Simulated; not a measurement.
# Cu₂O: states at the band edges and the Seebeck coefficient

Cuprite (Cu₂O) (space group Pn3̄m, No. 224), with a = 4.260 Å. Bands from the unnamed code (LDA, 12 × 12 × 12 k-points) were interpolated to a fine mesh. The curves assume rigid bands and one relaxation time τ for all carriers. The cell is the measured one.

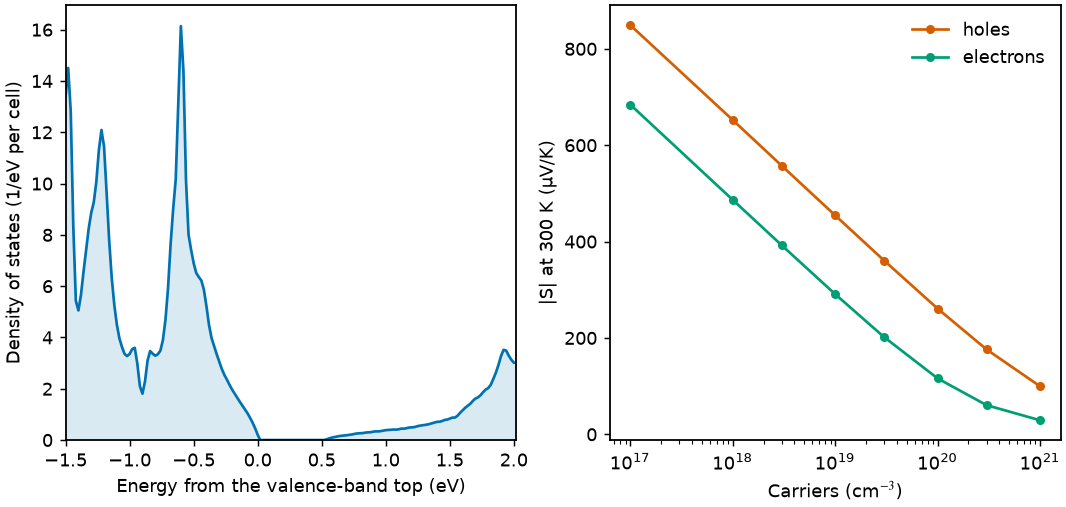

The computed gap is 0.54 eV; gaps from LDA are as a rule too small. Within 0.3 eV of the edges of the gap the cell has 0.48 states below and 0.054 above, both spins counted. Where an edge holds more states, the same number of carriers leaves the Fermi level further out of the band, so |S| is larger for holes: 261 against 116 µV/K for electrons at 10²⁰ cm⁻³. The gap of these bands, 0.54 eV, lies far below the measured one of about 2.17 eV, so the shape of the band edges is in doubt too.

Wall times in the study that this comes from, which may hold more runs than are used here (unnamed code, LDA, Cu2O, 6 atoms, k-mesh 8×8×8, cutoff 420 eV), all on 4 threads of Arm Neoverse V2, shared host:

| run | dense mesh | wall time |
| --- | --- | --- |
| SCF | – | 2.2 s |
| SCF, dense-mesh levels and bands, from a saved state | 12×12×12 | 5.4 s |
| SCF and states at listed k-points, from a saved state | – | 7 s |
